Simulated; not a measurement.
# How the atoms sit in NaVF₃

NaVF₃, cubic, space group Pm3̄m (No. 221), with a = 4.040 Å. The picture shows the structure after relaxing cell and atoms with PBEsol.

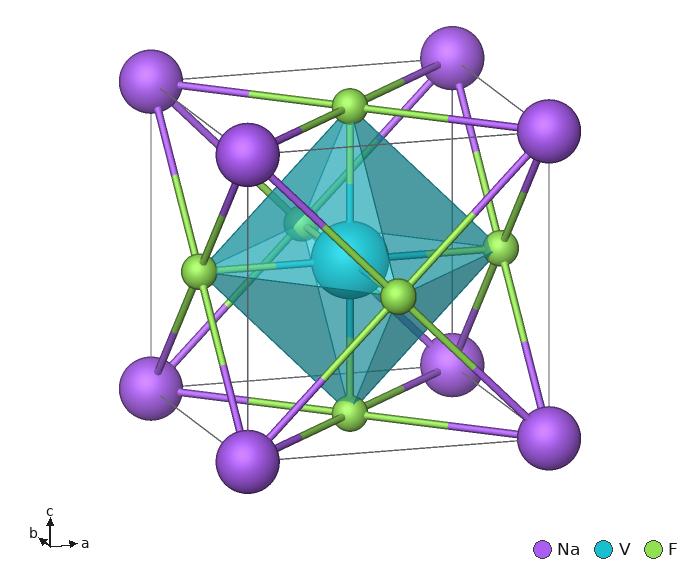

The V atoms sit inside the shaded polyhedra. Thin lines mark the conventional cell.

Each Na has twelve F neighbours, 2.86 Å away, at the corners of a regular cuboctahedron. Each V has six F neighbours, 2.02 Å away, at the corners of a regular octahedron. The NaF₁₂ cuboctahedra share faces and corners with one another. The VF₆ octahedra share corners with one another. Each F is bound to four Na and two V. Taken together, the bonds run through the whole crystal in three dimensions.

The conventional cell holds 1 formula unit in 65.9 Å³, which makes a density of 3.30 g/cm³. The run says nothing on whether this crystal structure is the stable one.

Measured cost: 32 s on 4 threads of Arm Neoverse V2, shared host (cell relaxation, PBEsol, spin-polarised, NaVF3, 10 atoms, k-mesh 8×8×8, cutoff 420 eV).
